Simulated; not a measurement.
# CdS: from ε₂ to the dielectric constant ε∞

Greenockite (CdS) in the hexagonal space group P6₃mc; a = 4.150 Å and c = 6.737 Å. The program computed the response with PBEsol, for independent particles, on a mesh of 9 × 9 × 5 k-points with the bands interpolated in between, with Gaussian lines of 0.17 eV full width. The field points across the optic axis.

By the Kramers–Kronig relation, ε₂ at all energies fixes ε₁ at zero, which with the ions held still is ε∞.

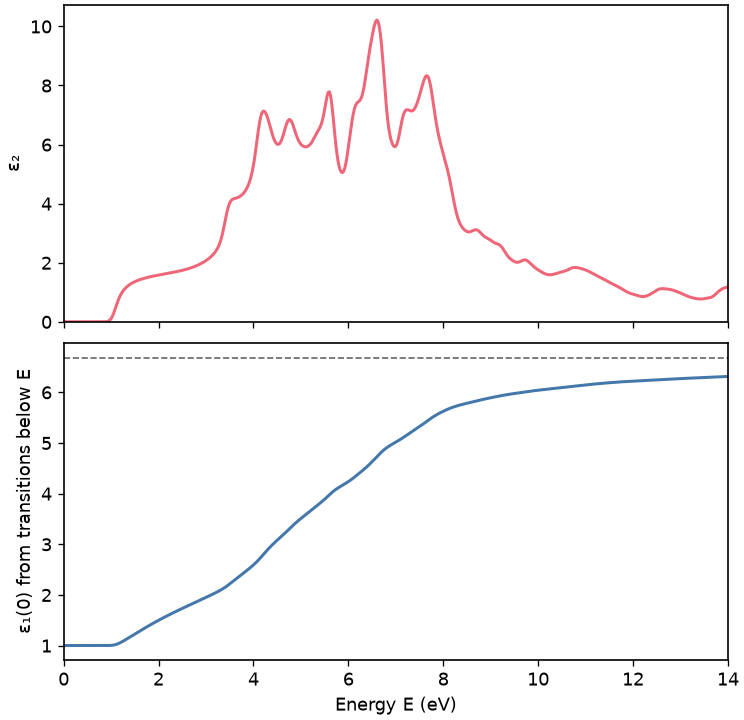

The lower curve adds up the transitions by ε₁(0) = 1 + (2/π) ∫ ε₂(E)/E dE, from zero to the energy on the axis. The dashed line marks where the run's own curve of ε₁ starts, 6.69. Half of what exceeds 1 is reached at 5.4 eV; transitions above 8 eV add 1.06. The integral ends at 6.31, so a small part comes from transitions beyond the plot. Weighted with E instead of 1/E, the same integral counts electrons: up to 14 eV it comes to 6.9 electrons for each CdS.

Local fields, left out here, as a rule lower ε∞. Excitons are missing, so measured absorption is stronger near its onset. PBEsol as a rule gives too small a gap, and with it too large a dielectric constant.

Run time: 44 s on 4 threads of Arm Neoverse V2, shared host (SCF, optical response and bands, PBEsol, CdS, 4 atoms, k-mesh 6×6×4, cutoff 420 eV, dense mesh 9×9×5).
